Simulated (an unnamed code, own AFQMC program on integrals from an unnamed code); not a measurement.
# AlGeH (triplet): quantum Monte Carlo beside coupled cluster at angle Al2–Ge1–H3 = 72.2°, cc-pVDZ

Aim: compute AlGeH (triplet) with auxiliary-field quantum Monte Carlo on the same integrals as coupled cluster, and set the energies side by side.

Computed with the unnamed code, Gaussian basis, and an in-house AFQMC program on its integrals; all values are calculated. Level: cc-pVDZ, frozen cores.

Plan: PBE (unrestricted); r2SCAN (unrestricted); PBE0 (unrestricted); B3LYP (unrestricted); wB97M-V (unrestricted); B2PLYP (unrestricted); CCSD(T) on UHF; CCSDT(Q) on UHF; Phaseless AFQMC, CISD trial on UHF; Phaseless AFQMC, single-determinant trial on UHF; Free-projection AFQMC, CISD trial on UHF; Phaseless AFQMC, CISD trial on UHF; Phaseless AFQMC, CISD trial on UHF.

4 further runs of the same task are left out: 4 that didn't finish.

## 1. What is computed

The geometry derives from a PBE0/def2-TZVP stationary point (not a proven minimum). One angle is set to the value named; bond lengths are kept. No spin-orbit coupling is included. The filled d shell of Ge may be among the frozen orbitals whatever the setting's name suggests; the logs give the count.

3 atoms, charge 0, spin multiplicity 3.

Atoms are counted from 1 here; the program's logs count them from 0.

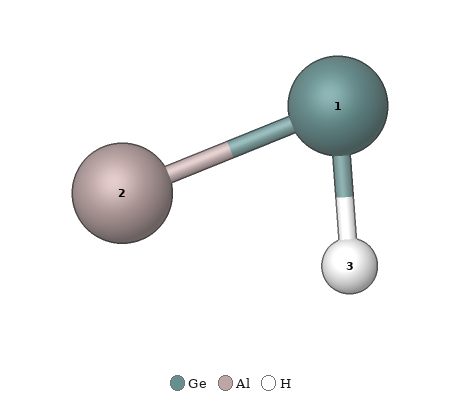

The geometry (germanium teal, aluminium light grey, hydrogen white); atoms are numbered from 1 in the order of the file.

## 2. PBE (unrestricted)

in.yaml

```yaml
crystal:
  periodic: [false, false, false]
  atoms:
    - {symbol: Ge, position_ang: [0.000000, 0.094677, 0.655131]}
    - {symbol: Al, position_ang: [0.000000, -0.314453, -1.759162]}
    - {symbol: H, position_ang: [0.000000, 1.594404, -0.122853]}
basis:
  gaussian: {orbitals: cc-pVDZ}
magnetization: {spin_polarized: true, initial_magnetization: 2}
hamiltonian: {xc: {name: PBE}}
output: {orbitals: {seedname: orbitals}}
```

Run with:

```
dft run in.yaml --threads 1 --pin off --events-out ev --progress --plain --max-ram 1382MiB
```

The program printed:

```text
Functional definition: PBE
  name "PBE"
  cite "Perdew, Burke & Ernzerhof, Phys. Rev. Lett. 77, 3865 (1996) doi:10.1103/PhysRevLett.77.3865"
  parent pbe
  parameter kappa = 0.804
  parameter beta = 0.06672455060314922
  exchange = pbe_x(kappa = kappa, mu = beta*pi^2/3)
  correlation = pbe_c(beta = beta)
555 factors; integrals over basis functions are off by at most 7.0e-4 eV
mean field evaluation 1: about -63115.3515 eV, gradient 9.7e0 eV
mean field evaluation 2: about -63109.3039 eV, gradient 2.4e1 eV
mean field evaluation 4: about -63116.4867 eV, gradient 2.2e0 eV
mean field evaluation 8: about -63116.5415 eV, gradient 2.2e-2 eV
mean field evaluation 16: about -63116.5415 eV, gradient 4.1e-5 eV
mean field -63116.54145849 eV, -2319.4901166713 hartree, gradient 4.1e-5 eV, S^2 2.004775; 0 other end points of the search recorded, 0 dependent functions left out
reference -63116.54148968 eV, -2319.4901178173 hartree; 24, 22 occupied and 26, 28 virtual orbitals, 555 factors
Total energy: -63116.54148968 eV, -2319.4901178173 hartree
```

Run time: 1.1 s. Hardware: 1 thread of Intel Xeon Platinum 8488C (Sapphire Rapids), shared host.

From the report: ⟨S²⟩ of the determinant 2.005 (pure triplet: 2.00).

## 3. r2SCAN (unrestricted)

Changes to in.yaml since step 2:

```diff
@@ -9,3 +9,2 @@
 magnetization: {spin_polarized: true, initial_magnetization: 2}
-hamiltonian: {xc: {name: PBE}}
-output: {orbitals: {seedname: orbitals}}
+hamiltonian: {xc: {name: r2SCAN}}
```

Same command.

The program printed:

```text
Functional definition: r2SCAN
  name "r2SCAN"
  cite "Furness, Kaplan, Ning, Perdew & Sun, J. Phys. Chem. Lett. 11, 8208 (2020) doi:10.1021/acs.jpclett.0c02405"
  cite "Furness, Kaplan, Ning, Perdew & Sun, J. Phys. Chem. Lett. 11, 9248 (2020) doi:10.1021/acs.jpclett.0c03077"
  parent r2scan
  parameter k0 = 0.174
  parameter k1 = 0.065
  parameter a1 = 4.9479
  exchange = r2scan_x(k0 = k0, k1 = k1, a1 = a1)
  correlation = r2scan_c
555 factors; integrals over basis functions are off by at most 7.0e-4 eV
mean field evaluation 1: about -63126.5535 eV, gradient 9.0e0 eV
mean field evaluation 2: about -63122.4930 eV, gradient 2.1e1 eV
mean field evaluation 4: about -63127.6023 eV, gradient 1.4e0 eV
mean field evaluation 8: about -63127.6269 eV, gradient 2.4e-2 eV
mean field evaluation 16: about -63127.6270 eV, gradient 1.1e-4 eV
mean field -63127.62695162 eV, -2319.8975010295 hartree, gradient 2.5e-5 eV, S^2 2.012250; 0 other end points of the search recorded, 0 dependent functions left out
reference -63127.62696344 eV, -2319.8975014641 hartree; 24, 22 occupied and 26, 28 virtual orbitals, 555 factors
Total energy: -63127.62696344 eV, -2319.8975014641 hartree
```

Wall time 2.5 s (1 thread of Intel Xeon Platinum 8488C (Sapphire Rapids), shared host).

From the report: ⟨S²⟩ of the determinant 2.012 (pure triplet: 2.00).

## 4. PBE0 (unrestricted)

Changes to in.yaml since step 3:

```diff
@@ -9,2 +9,3 @@
 magnetization: {spin_polarized: true, initial_magnetization: 2}
-hamiltonian: {xc: {name: r2SCAN}}
+hamiltonian: {xc: {name: PBE0}}
+output: {orbitals: {seedname: orbitals}}
```

Same command.

The program printed:

```text
Functional definition: PBE0
  name "PBE0"
  cite "Adamo & Barone, J. Chem. Phys. 110, 6158 (1999) doi:10.1063/1.478522"
  cite "Perdew, Burke & Ernzerhof, Phys. Rev. Lett. 77, 3865 (1996) doi:10.1103/PhysRevLett.77.3865"
  parent pbe
  parameter a = 0.25
  parameter kappa = 0.804
  parameter beta = 0.06672455060314922
  exchange = (1 - a)*pbe_x(kappa = kappa, mu = beta*pi^2/3) + a*exact_x
  correlation = pbe_c(beta = beta)
555 factors; integrals over basis functions are off by at most 7.0e-4 eV
mean field evaluation 1: about -63117.7831 eV, gradient 7.5e0 eV
mean field evaluation 2: about -63117.2660 eV, gradient 1.0e1 eV
mean field evaluation 4: about -63118.5185 eV, gradient 5.4e-1 eV
mean field evaluation 8: about -63118.5366 eV, gradient 5.7e-2 eV
mean field evaluation 16: about -63118.5366 eV, gradient 2.2e-4 eV
mean field -63118.53662085 eV, -2319.5634375355 hartree, gradient 6.4e-5 eV, S^2 2.009372; 0 other end points of the search recorded, 0 dependent functions left out
reference -63118.53664417 eV, -2319.5634383926 hartree; 24, 22 occupied and 26, 28 virtual orbitals, 555 factors
Total energy: -63118.53664417 eV, -2319.5634383926 hartree
```

Run time: 1.6 s. Hardware: 1 thread of Intel Xeon Platinum 8488C (Sapphire Rapids), shared host.

From the report: ⟨S²⟩ of the determinant 2.009 (pure triplet: 2.00).

## 5. B3LYP (unrestricted)

Changes to in.yaml since step 4:

```diff
@@ -9,3 +9,2 @@
 magnetization: {spin_polarized: true, initial_magnetization: 2}
-hamiltonian: {xc: {name: PBE0}}
-output: {orbitals: {seedname: orbitals}}
+hamiltonian: {xc: {name: B3LYP}}
```

Same command.

The program printed, shortened:

```text
Functional definition: B3LYP
  name "B3LYP"
  cite "Stephens, Devlin, Chabalowski & Frisch, J. Phys. Chem. 98, 11623 (1994) doi:10.1021/j100096a001"
  cite "Becke, Phys. Rev. A 38, 3098 (1988) doi:10.1103/PhysRevA.38.3098"
  cite "Lee, Yang & Parr, Phys. Rev. B 37, 785 (1988) doi:10.1103/PhysRevB.37.785"
  cite "Vosko, Wilk & Nusair, Can. J. Phys. 58, 1200 (1980) doi:10.1139/p80-159"
[...]
555 factors; integrals over basis functions are off by at most 7.0e-4 eV
[...]
mean field -63130.60661057 eV, -2320.0070014763 hartree, gradient 8.5e-5 eV, S^2 2.005833; 0 other end points of the search recorded, 0 dependent functions left out
reference -63130.60680269 eV, -2320.0070085366 hartree; 24, 22 occupied and 26, 28 virtual orbitals, 555 factors
Total energy: -63130.60680269 eV, -2320.0070085366 hartree
```

Wall time 1.5 s (1 thread of Intel Xeon Platinum 8488C (Sapphire Rapids), shared host).

From the report: ⟨S²⟩ of the determinant 2.006 (pure triplet: 2.00).

## 6. wB97M-V (unrestricted)

Changes to in.yaml since step 5:

```diff
@@ -9,2 +9,3 @@
 magnetization: {spin_polarized: true, initial_magnetization: 2}
-hamiltonian: {xc: {name: B3LYP}}
+hamiltonian: {xc: {name: wB97M-V}}
+output: {orbitals: {seedname: orbitals}}
```

The command is unchanged.

The program printed, shortened:

```text
Functional definition: wB97M-V
  name "wB97M-V"
  cite "Mardirossian & Head-Gordon, J. Chem. Phys. 144, 214110 (2016) doi:10.1063/1.4952647"
  cite "Becke, J. Chem. Phys. 107, 8554 (1997) doi:10.1063/1.475007"
  cite "Vydrov & Van Voorhis, J. Chem. Phys. 133, 244103 (2010) doi:10.1063/1.3521275"
  # Of w^i u^j: cxij and so on, Table III.
[...]
  gx(w, u) = 1 - cx + cx01*u + cx10*w
  gss(w, u) = css00 + css04*u^4 + css10*w + css20*w^2 + css43*w^4*u^3
  gos(w, u) = cos00 + cos10*w + (cos20 + cos21*u)*w^2 + (cos60 + cos61*u)*w^6
[...]
      + integral(e_c_pw_mod_opposite_spin*gos(b97_w_opposite, b97_u_opposite)) + vv10(b, c)
555 factors; integrals over basis functions are off by at most 7.0e-4 eV
166 factors; integrals over basis functions are off by at most 1.2e-5 eV
[...]
mean field -63125.12249880 eV, -2319.8054640862 hartree, gradient 2.7e-5 eV, S^2 2.007372; 0 other end points of the search recorded, 0 dependent functions left out
reference -63125.12253091 eV, -2319.8054652661 hartree; 24, 22 occupied and 26, 28 virtual orbitals, 555 factors
Total energy: -63125.12253091 eV, -2319.8054652661 hartree
```

It took 6 s on 1 thread of Intel Xeon Platinum 8488C (Sapphire Rapids), shared host.

From the report: ⟨S²⟩ of the determinant 2.007 (pure triplet: 2.00).

## 7. B2PLYP (unrestricted)

Changes to in.yaml since step 6:

```diff
@@ -9,3 +9,3 @@
 magnetization: {spin_polarized: true, initial_magnetization: 2}
-hamiltonian: {xc: {name: wB97M-V}}
-output: {orbitals: {seedname: orbitals}}
+hamiltonian: {xc: {name: B2PLYP}}
+correlation: {electrons: outside_noble_gas}
```

Same command.

The program printed, shortened:

```text
Functional definition: B2PLYP
  name "B2PLYP"
  cite "Grimme, J. Chem. Phys. 124, 034108 (2006) doi:10.1063/1.2148954"
  cite "Becke, Phys. Rev. A 38, 3098 (1988) doi:10.1103/PhysRevA.38.3098"
  cite "Lee, Yang & Parr, Phys. Rev. B 37, 785 (1988) doi:10.1103/PhysRevB.37.785"
[...]
555 factors; integrals over basis functions are off by at most 7.0e-4 eV
[...]
mean field -63112.93265249 eV, -2319.3574954967 hartree, gradient 7.1e-6 eV, S^2 2.015188; 0 other end points of the search recorded, 0 dependent functions left out
19 core orbitals not correlated: weight in the atoms' cores, before any rotation towards them, 0.999 or more for the frozen orbitals, at most 0.000 for the correlated occupied ones
reference -63112.93277398 eV, -2319.3574999613 hartree; 5, 3 occupied and 26, 28 virtual orbitals, 555 factors
second order -4.09982416 eV of doubles, -0.00000000 eV of singles
Total energy: -63114.03972650 eV, -2319.3981797162 hartree
```

Wall time 1.6 s (1 thread of Intel Xeon Platinum 8488C (Sapphire Rapids), shared host).

From the report: ⟨S²⟩ of the determinant 2.015 (pure triplet: 2.00).

## 8. CCSD(T) on UHF

Changes to in.yaml since step 7:

```diff
@@ -9,3 +9,2 @@
 magnetization: {spin_polarized: true, initial_magnetization: 2}
-hamiltonian: {xc: {name: B2PLYP}}
-correlation: {electrons: outside_noble_gas}
+correlation: {method: ccsd_t, electrons: outside_noble_gas, hamiltonian_folder: ham}
```

Launched as before.

The program printed, shortened:

```text
Functional definition: HF
  name "HF"
  cite "Fock, Z. Phys. 61, 126 (1930) doi:10.1007/BF01340294"
  parent pbe
[...]
555 factors; integrals over basis functions are off by at most 7.0e-4 eV
[...]
mean field -63070.17665901 eV, -2317.7862417175 hartree, gradient 2.9e-6 eV, S^2 2.043044; 3 other end points of the search recorded, 0 dependent functions left out
determinant -63070.17665901 eV, -2317.7862417175 hartree, with singles and doubles -63074.12975948 eV, -2317.9315154802 hartree
determinant -63068.06859689 eV, -2317.7087718633 hartree, with singles and doubles -63071.79852331 eV, -2317.8458441310 hartree
19 core orbitals not correlated: weight in the atoms' cores, before any rotation towards them, 1.000 or more for the frozen orbitals, at most 0.000 for the correlated occupied ones
reference -63070.17665901 eV, -2317.7862417175 hartree; 5, 3 occupied and 26, 28 virtual orbitals, 555 factors
second order -3.06842903 eV of doubles, -0.00000000 eV of singles
cycle   1  -3.95285838 eV  change    2.4e-4 eV  update   1.7e-3
[...]
cycle   9  -3.95312854 eV  change    1.1e-6 eV  update   2.5e-6
perturbative correction -0.16101984 eV, -0.0059173699 hartree
Total energy: -63074.29080740 eV, -2317.9374338819 hartree
```

Wall time 2.4 s (1 thread of Intel Xeon Platinum 8488C (Sapphire Rapids), shared host).

From the report: ⟨S²⟩ of the determinant 2.043 (pure triplet: 2.00); correlation -4.1141 eV; T1 0.031; largest double amplitude 0.08.

This run also writes the integrals to the folder ham.

## 9. CCSDT(Q) on UHF

Changes to in.yaml since step 8:

```diff
@@ -9,2 +9,2 @@
 magnetization: {spin_polarized: true, initial_magnetization: 2}
-correlation: {method: ccsd_t, electrons: outside_noble_gas, hamiltonian_folder: ham}
+correlation: {method: ccsdt_q, electrons: outside_noble_gas}
```

Same command.

The program printed, shortened:

```text
Functional definition: HF
  name "HF"
  cite "Fock, Z. Phys. 61, 126 (1930) doi:10.1007/BF01340294"
  parent pbe
[...]
973 factors; integrals over basis functions are off by at most 1.9e-7 eV
[...]
mean field -63070.17670810 eV, -2317.7862435216 hartree, gradient 4.2e-6 eV, S^2 2.043044; 5 other end points of the search recorded, 0 dependent functions left out
determinant -63070.17670810 eV, -2317.7862435216 hartree, with singles and doubles -63074.12981738 eV, -2317.9315176080 hartree
determinant -63068.06864569 eV, -2317.7087736568 hartree, with singles and doubles -63071.79857904 eV, -2317.8458461793 hartree
19 core orbitals not correlated: weight in the atoms' cores, before any rotation towards them, 1.000 or more for the frozen orbitals, at most 0.000 for the correlated occupied ones
reference -63070.17670810 eV, -2317.7862435216 hartree; 5, 3 occupied and 26, 28 virtual orbitals, 973 factors
second order -3.06845284 eV of doubles, -0.00000000 eV of singles
cycle   1  -3.64886667 eV  change   -5.8e-1 eV  update   9.4e-2
[...]
cycle  19  -4.15490613 eV  change   -8.3e-7 eV  update   4.0e-7
perturbative correction -0.01072634 eV, -0.0003941855 hartree
Total energy: -63074.34234057 eV, -2317.9393276910 hartree
```

It took 11 s on 1 thread of Intel Xeon Platinum 8488C (Sapphire Rapids), shared host.

From the report: ⟨S²⟩ of the determinant 2.043 (pure triplet: 2.00); correlation -4.1656 eV; T1 0.034; largest double amplitude 0.10.

## 10. Phaseless AFQMC, CISD trial on UHF

It reads the integrals that the CCSD(T) run on this determinant wrote.

Run with:

```
afqmc ham --method phaseless --trial cisd --walkers 60 --populations 1 --least-time 40 --time-step 0.005 --steps-per-block 50 --equilibration-blocks 28 --max-blocks 300 --target-error 0.00034 --factor-cut 1e-05 --start spin_pure --seed 6707 --release-times 0.24,0.51,0.99,1.62,2.4 --release-step 0.03 --release-every 4 --taylor-order 6
```

The program printed:

```text
orbitals 31  electrons 5 3  factors 236 of 555
reference energy -2317.78624172 Eh
CCSD correlation -0.14527475 Eh in 14 cycles, weight of the determinant in the CISD state 0.8581
energy of the start -2317.930518 Eh
 block  time / (1/Eh)  mean weight  energy / Eh
     1     0.250  1.0000  -2317.929404
     2     0.500  1.0003  -2317.929905
     3     0.750  1.0002  -2317.930869
     4     1.000  1.0007  -2317.931852
     5     1.250  0.9990  -2317.933915
     6     1.500  1.0009  -2317.934318
     7     1.750  1.0003  -2317.934855
     8     2.000  1.0010  -2317.934191
     9     2.250  0.9999  -2317.936938
    10     2.500  1.0006  -2317.938561
    11     2.750  0.9995  -2317.937964
    16     4.000  0.9996  -2317.940963
    21     5.250  0.9995  -2317.935953
    26     6.500  1.0004  -2317.938970
    31     7.750  1.0013  -2317.936605
    36     9.000  1.0002  -2317.938105
    41    10.250  1.0011  -2317.939971
    46    11.500  1.0013  -2317.942613
    51    12.750  1.0006  -2317.936497
    56    14.000  0.9987  -2317.936456
    61    15.250  1.0003  -2317.936143
    66    16.500  0.9993  -2317.937015
    71    17.750  0.9991  -2317.937022
    76    19.000  0.9996  -2317.939049
    81    20.250  0.9994  -2317.941648
    86    21.500  0.9995  -2317.935127
    91    22.750  1.0013  -2317.939925
    96    24.000  0.9996  -2317.938898
   101    25.250  0.9999  -2317.939581
   106    26.500  0.9992  -2317.937077
   111    27.750  1.0001  -2317.940474
   116    29.000  0.9988  -2317.937580
   121    30.250  0.9994  -2317.938588
   126    31.500  1.0000  -2317.942501
   131    32.750  1.0002  -2317.939168
   136    34.000  0.9995  -2317.943663
   141    35.250  0.9993  -2317.936708
   146    36.500  0.9998  -2317.940491
   151    37.750  0.9999  -2317.937633
   156    39.000  1.0001  -2317.938276
   161    40.250  1.0004  -2317.939161
   166    41.500  1.0001  -2317.937770
   171    42.750  0.9996  -2317.942774
   176    44.000  1.0014  -2317.942801
   181    45.250  1.0010  -2317.936209
   186    46.500  1.0018  -2317.935762
   191    47.750  1.0009  -2317.937583
   196    49.000  1.0001  -2317.935236
   201    50.250  1.0016  -2317.936495
   206    51.500  1.0011  -2317.940268
   211    52.750  0.9987  -2317.938386
   216    54.000  1.0003  -2317.936980
blocks merged  error / Eh  count
     1  0.000181  190
     2  0.000233  95
     4  0.000276  47
     8  0.000336  23
    16  0.000437  11
released: time / (1/Eh)  energy / Eh  error  mean overlap
  0.24  -2317.938957  0.000374  0.9987
  0.51  -2317.939239  0.000365  0.9950
  0.99  -2317.939225  0.000344  1.0008
  1.62  -2317.939012  0.000410  1.0050
  2.40  -2317.939427  0.000380  0.9902
energy -2317.938400 +/- 0.000336 Eh
```

Energy -63074.3171 ± 0.0091 eV. Caveats: constraint bias not in the error. The error still grows with block length (0.0075 to 0.0119 eV), so the bar may be too small.

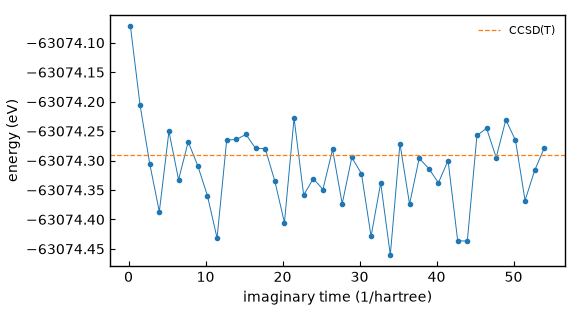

Block energies along the walk.

## 11. Phaseless AFQMC, single-determinant trial on UHF

It reads the integrals that the CCSD(T) run on this determinant wrote.

Run with:

```
afqmc ham --method phaseless --trial hf --walkers 120 --populations 1 --least-time 40 --time-step 0.005 --steps-per-block 20 --equilibration-blocks 112 --max-blocks 600 --target-error 0.00102 --factor-cut 1e-05 --start spin_pure --seed 6720 --taylor-order 6
```

The program printed:

```text
orbitals 31  electrons 5 3  factors 236 of 555
reference energy -2317.78624172 Eh
CCSD correlation -0.14527475 Eh in 14 cycles, weight of the determinant in the CISD state 0.8581
energy of the start -2317.786771 Eh
 block  time / (1/Eh)  mean weight  energy / Eh
     1     0.100  0.9998  -2317.804536
     2     0.200  1.0008  -2317.819390
     3     0.300  1.0012  -2317.832990
     4     0.400  0.9996  -2317.844514
     5     0.500  1.0003  -2317.853910
     6     0.600  1.0002  -2317.864115
     7     0.700  1.0011  -2317.871086
     8     0.800  0.9998  -2317.877537
     9     0.900  0.9994  -2317.883756
    10     1.000  1.0002  -2317.891705
    14     1.400  1.0002  -2317.901647
    27     2.700  1.0008  -2317.925344
    40     4.000  0.9999  -2317.931494
    53     5.300  0.9996  -2317.929309
    66     6.600  1.0002  -2317.938120
    79     7.900  1.0006  -2317.929378
    92     9.200  1.0006  -2317.957095
   105    10.500  1.0008  -2317.937705
   118    11.800  1.0000  -2317.937323
   131    13.100  0.9987  -2317.939872
   144    14.400  0.9997  -2317.932171
   157    15.700  0.9994  -2317.929437
   170    17.000  0.9985  -2317.938853
   183    18.300  1.0004  -2317.928637
   196    19.600  1.0000  -2317.920383
   209    20.900  1.0005  -2317.932940
   222    22.200  0.9999  -2317.927695
   235    23.500  0.9988  -2317.913293
   248    24.800  0.9997  -2317.922931
   261    26.100  1.0007  -2317.928110
   274    27.400  0.9991  -2317.928585
   287    28.700  0.9996  -2317.919424
   300    30.000  1.0009  -2317.931597
   313    31.300  0.9997  -2317.933142
   326    32.600  1.0001  -2317.916848
   339    33.900  1.0001  -2317.936626
   352    35.200  0.9999  -2317.943795
   365    36.500  0.9998  -2317.921709
   378    37.800  1.0007  -2317.908890
   391    39.100  1.0035  -2317.936550
   404    40.400  0.9989  -2317.923997
   417    41.700  1.0003  -2317.935203
   430    43.000  1.0019  -2317.949988
   443    44.300  1.0010  -2317.928006
   456    45.600  1.0009  -2317.921511
   469    46.900  1.0005  -2317.928974
   482    48.200  1.0012  -2317.946125
   495    49.500  1.0000  -2317.933907
   508    50.800  0.9986  -2317.919507
   521    52.100  0.9997  -2317.929770
blocks merged  error / Eh  count
     1  0.000401  420
     2  0.000536  210
     4  0.000697  105
     8  0.000911  52
    16  0.000970  26
    32  0.000885  13
energy -2317.930168 +/- 0.000970 Eh
```

Hardware: 1 thread of Intel Xeon Platinum 8488C (Sapphire Rapids), shared host.

Energy -63074.0931 ± 0.0264 eV. Caveats: constraint bias not in the error.

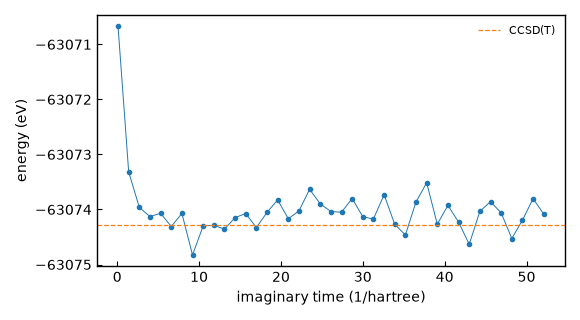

Block energies along the walk.

## 12. Free-projection AFQMC, CISD trial on UHF

It reads the integrals that the CCSD(T) run on this determinant wrote.

Run with:

```
afqmc ham --method free --trial cisd --walkers 60 --time-step 0.03 --max-blocks 80 --target-error 0.00034 --factor-cut 1e-05 --seed 3606 --times 0,0.3,0.6,1.2,1.8,2.4,3.6,4.8,6 --taylor-order 8
```

The program printed:

```text
orbitals 31  electrons 5 3  factors 236 of 555
reference energy -2317.78624172 Eh
CCSD correlation -0.14527475 Eh in 14 cycles, weight of the determinant in the CISD state 0.8581
repeat  energy at the last time / Eh  error
    10  -2317.940064  0.001315
    20  -2317.939691  0.000938
    30  -2317.939588  0.000696
    40  -2317.938983  0.000576
    50  -2317.938641  0.000533
    60  -2317.938679  0.000496
    70  -2317.938953  0.000456
    80  -2317.939092  0.000424
time / (1/Eh)  energy / Eh  error  mean overlap
  0.00  -2317.931437  0.000092  1.1647
  0.30  -2317.934214  0.000118  1.1636
  0.60  -2317.935798  0.000147  1.1614
  1.20  -2317.937573  0.000166  1.1644
  1.80  -2317.938354  0.000195  1.1734
  2.40  -2317.938624  0.000261  1.1770
  3.60  -2317.939029  0.000293  1.1750
  4.80  -2317.939360  0.000381  1.1640
  6.00  -2317.939092  0.000424  1.1668
energy -2317.939092 +/- 0.000424 Eh
```

Energy -63074.3359 ± 0.0115 eV. Caveats: remainder of the start not in the error.

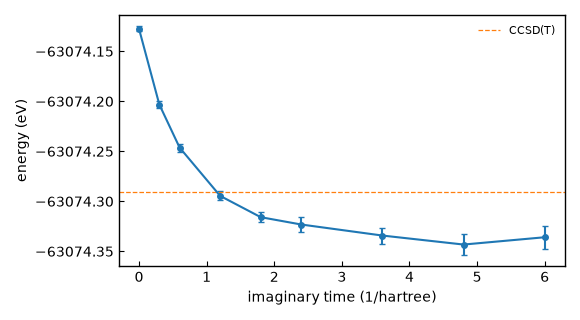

Energy against projection time, with error bars.

(Part 1 of 2 ends here.)
